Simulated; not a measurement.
# Run report: Th$_{2}$HN$_{3}$, single-point calculation

System: Th$_{2}$HN$_{3}$ (6 atoms in the cell).
Method: DFT, PBEsol, plane waves, PAW, no spin polarisation.

The structure derives from a Materials Project entry. Figures and captions count atoms from 1; the log counts them from 0 in places.

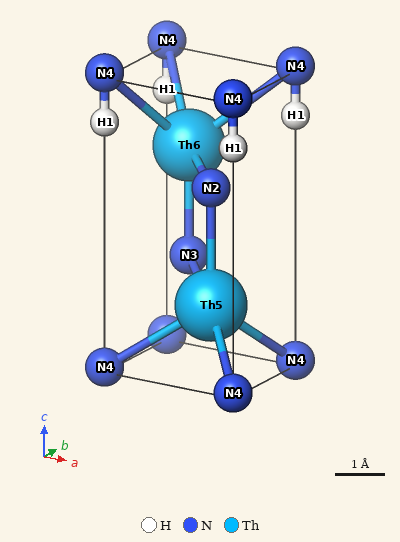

The structure as given in the input (ball-and-stick view of the cell of the calculation, seen slightly off an axis; atoms are numbered from 1 in the order of the input).

### Input file
```yaml
crystal:
  lattice:
    - [4.019561944302, 7.891508309034e-11, 1.866872002464e-33]
    - [-2.009780972219, 3.481042755811, -1.009221559689e-33]
    - [2.872419793626e-33, -1.346446778262e-34, 6.173408800062]
  atoms:
    - { symbol: H, position: [1.615240169077e-33, 3.752155306337e-34, 0.850358994924] }
    - { symbol: "N", position: [0.6666666666667, 0.3333333333333, 0.6488538027336] }
    - { symbol: "N", position: [0.3333333333333, 0.6666666666667, 0.3548622203218] }
    - { symbol: "N", position: [-1.637683891002e-34, -1.783811539215e-34, 0.01792028212162] }
    - { symbol: Th, position: [0.6666666666667, 0.3333333333333, 0.2501115947095] }
    - { symbol: Th, position: [0.3333333333333, 0.6666666666667, 0.7279031050895] }
basis:
  ecutwfc: 420
  ecutrho_ratio: 4
kpoints:
  mp_grid: { grid: [6, 6, 4] }
hamiltonian:
  xc: pbesol
scf:
  occupations: { method: gaussian, width: 0.05 }
  lower_state_search: "off"
output:
  forces: true
  stress: true
```

Run as:
```bash
dft run input.yaml --threads 8 --pin off --max-ram 12288MiB --backend cpu --events-out ev --progress --plain --runs-dir out
```

### The program's output
```
Engine: dft, aarch64-unknown-linux-gnu
Pseudopotentials: kind: paw
Pseudopotential: H, paw, valence charge 1, recommended cutoff 420 eV (normal), H.paw
Pseudopotential: N, paw, valence charge 5, recommended cutoff 420 eV (normal), N.paw
Pseudopotential: Th, paw, valence charge 12, recommended cutoff 420 eV (normal), Th.paw
Functional definition: PBEsol
  exchange = pbesol_x
  correlation = pbesol_c
Crystal: 6 atoms, lattice volume = 86.380 Å³
Basis set: ecut = 420 eV, 1701 PW (Γ), exchange–correlation on 54×54×90 points (8 copies of the dense FFT grid, shifted against one another)
Bands: 26, of which v1, the nominal top of the filled ones, is band 20 counted from 1 (19 counted from 0)
Symmetry: 6 space group operations
Space group: P3m1 (ITA 156), of the structure as read, at distance tolerance 4.4e-5 Å
k-points: 24 of 144 (time reversal used)
Non-local potential: H, projectors of the file, l = 0: 2, l = 1: 1
Non-local potential: N, projectors of the file, l = 0: 2, l = 1: 2, l = 2: 1
Non-local potential: Th, projectors of the file, l = 0: 3, l = 1: 2, l = 2: 2, l = 3: 3
PAW form: soft (Blöchl's): semilocal exchange-correlation on the pseudo side does not see the compensation charge
PAW frozen core: N, regenerated for the run's functional, and the local potential with it (the file was generated under x = pbe(κ = 0.804, μ = 0.2195149727645171), c = pbe(β = 0.06672455060314922))
PAW frozen core: Th, regenerated for the run's functional, and the local potential with it (the file was generated under x = pbe(κ = 0.804, μ = 0.2195149727645171), c = pbe(β = 0.06672455060314922))
PAW one-centre angular grid: H, 110 points (default); XC on 64 Gauss nodes
PAW one-centre angular grid: N, 110 points (default); XC on 64 Gauss nodes
PAW one-centre angular grid: Th, 590 points (default); XC on 64 Gauss nodes
Initial density: superposition of atomic densities (neutral atoms: chi_scale 0, normalization atom), corrected by the library's trained network
Initial wavefunctions: pseudopotential atomic-orbital guess
Functional: x = pbesol(κ = 0.804, μ = 0.12345679012345678), c = pbesol(β = 0.046)
SCF iter   1: F=—  HF=-27271.588054 eV  |F-HF|=—  |Δ(HF+E_count)|=         —  Δρ=1.39e-2  dr2=1.88e-1  ethr=1.77e-3  ⟨swp⟩=5.6  Hψ=2984  notcnv=0
preconditioner: auto → Resta (q_TF=auto, 2.400 Å⁻¹)  ε∞=5.1  [insulator: Δε(μ)=1.175 eV  Ē_g=11.769 eV  σ=0.050 eV  W_gap=1.00  n_scr=22 (ndim 8)  ℏωp=24.0 eV  f_vac=0.001  D(μ)=0.00/eV (n_scr^D=0)  ε∞_Penn≈5.1]
SCF iter   2: F=—  HF=-27271.551468 eV  |F-HF|=—  |Δ(HF+E_count)|=   3.66e-2  Δρ=5.02e-3  dr2=1.68e-2  ethr=4.70e-4  ⟨swp⟩=3.0  Hψ=1262  notcnv=0  defer=46
SCF iter   3: F=—  HF=-27271.549017 eV  |F-HF|=—  |Δ(HF+E_count)|=   2.45e-3  Δρ=2.29e-3  dr2=3.10e-3  ethr=4.21e-5  ⟨swp⟩=2.0  Hψ=953  notcnv=0  defer=22
automatic band count: iteration 3 solves 25 bands in place of 26: the levels show a gap, and the empty bands left out lie too high to hold charge; the band table lists the bands solved (type scf.n_extra_bands for more)
SCF iter   4: F=—  HF=-27271.548960 eV  |F-HF|=—  |Δ(HF+E_count)|=   5.66e-5  Δρ=6.62e-4  dr2=5.02e-4  ethr=7.75e-6  ⟨swp⟩=2.0  Hψ=863  notcnv=0  defer=22
SCF iter   5: F=—  HF=-27271.548891 eV  |F-HF|=—  |Δ(HF+E_count)|=   6.98e-5  Δρ=1.98e-4  dr2=3.34e-5  ethr=1.26e-6  ⟨swp⟩=2.0  Hψ=860  notcnv=0  defer=22
SCF iter   6: F=—  HF=-27271.548905 eV  |F-HF|=—  |Δ(HF+E_count)|=   1.44e-5  Δρ=5.97e-5  dr2=3.77e-6  ethr=8.34e-8  ⟨swp⟩=2.6  Hψ=996  notcnv=0  defer=22
SCF iter   7: F=—  HF=-27271.548906 eV  |F-HF|=—  |Δ(HF+E_count)|=   7.16e-7  Δρ=3.95e-5  dr2=1.54e-6  ethr=9.43e-9  ⟨swp⟩=2.0  Hψ=833  notcnv=0  defer=22
SCF iter   8: F=—  HF=-27271.548906 eV  |F-HF|=—  |Δ(HF+E_count)|=   1.41e-7  Δρ=1.43e-5  dr2=2.03e-7  ethr=3.84e-9  ⟨swp⟩=2.0  Hψ=836  notcnv=0  defer=22
SCF iter   9: F=-27271.548906 eV  HF=-27271.548906 eV  |F-HF|=9.71e-10  |Δ(HF+E_count)|=   3.53e-8  Δρ=3.43e-6  dr2=1.36e-8  ethr=2.50e-10  ⟨swp⟩=4.3  Hψ=2124  notcnv=0
SCF 1 converged in 9 iterations: F = -27271.548906 eV  dr2 = 1.36e-8
  greatest PAW one-centre occupation: 0.980 electrons in one spin orbital (limit 2), on the Th atom at site 4 (counted from 0), in its partial waves of l = 0
```

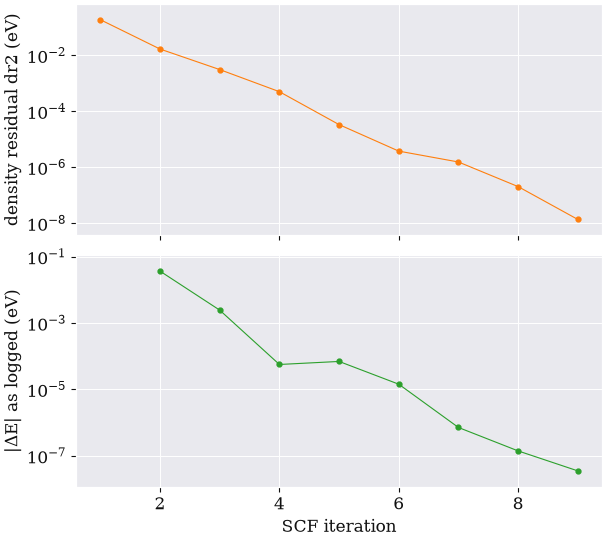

Convergence of the self-consistent field: density residual dr2 and size of the energy change against the SCF iteration. The residual falls at every step.

```
SCF converged after 9 iterations
Free energy (F): -27271.548906 eV
Harris-Foulkes:  -27271.548906 eV  (|F-HF|=9.71e-10)
Internal energy: -27271.548906 eV  (E = F + TS)
E sigma→0 (E₀):  -27271.548906 eV
Fermi energy:    13.279894 eV
--- Per-component energies (eV) ---
  E_band       = 45.096272
  E_kinetic    = 857.462381
  E_local      = -1222.814990  (includes V_loc(G=0)·N_el)
  E_nonlocal   = 459.034292
  E_hartree    = 350.922536
  E_xc         = -962.009513
  E_vxc        = -598.373252  (∫ρ·V_xc dr)
  E_paw        = -24114.633916  (= ΣΔE_a)
  E_vpaw       = -152.056447  (= ΣTr[D̂ρ^β])
  E_aug_tail   = -0.001055  (compensation charges beyond the density's cutoff)
  E_ewald      = -2639.867594
  E_core_change = 0.358954  (= ΣΔE_core)
  E_smearing   = -0.000000  (= −TS)
  E_closure    = -0.000000  (closes the sum)
  Σ components = -27271.548906   (vs F -27271.548906, Δ=0.00e0)
--- Forces (eV/Å), atoms counted from 1 ---
  atom   1  H      0.00000000    -0.00000000    -0.22279093
  atom   2  N      0.00000000    -0.00000000    -0.03870354
  atom   3  N     -0.00000000     0.00000000     0.03757548
  atom   4  N      0.00000000    -0.00000000     0.22588814
  atom   5  Th    -0.00000000     0.00000000     0.08223835
  atom   6  Th     0.00000000    -0.00000000    -0.08417139
  max |Σ_I F_I| component: 3.61e-5 eV/Å
--- Stress (GPa, compression-positive) ---
       -4.871331       0.000000       0.000000
        0.000000      -4.871331       0.000000
        0.000000      -0.000000      -4.399267
  P = ⅓ Tr σ = -4.7140 GPa (-47.140 kbar)
```

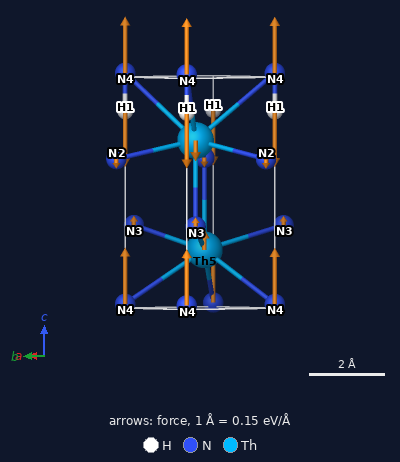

Forces on the atoms as orange arrows (ball-and-stick view of the cell of the calculation, seen at an oblique angle; bonded neighbours outside the cell are drawn too; atoms are numbered from 1 in the order of the input). The largest act on N4 (0.23 eV/Å); H1 (0.22 eV/Å); Th5, Th6 (0.08 eV/Å). The geometry is not a stationary point of this energy.

### Key numbers

- outcome: converged
- space group (tolerance 0.01 Å): P3m1 (156)
- electrons treated: 40
- free energy: −27271.5489 eV
- Fermi energy: 13.280 eV
- pressure: −4.71 GPa
- largest force (length of the vector): 0.226 eV/Å
- hardware: 8 threads of Arm Neoverse V2, 24 GiB of memory available, shared host
- wall time: 0.88 s (CPU time 5 s)
- peak memory: 0.42 GiB

### Remarks

Settings chosen away from the usual ones: hamiltonian.xc = "pbesol", scf.lower_state_search = "off". Spin–orbit coupling is left out, which matters for Th.
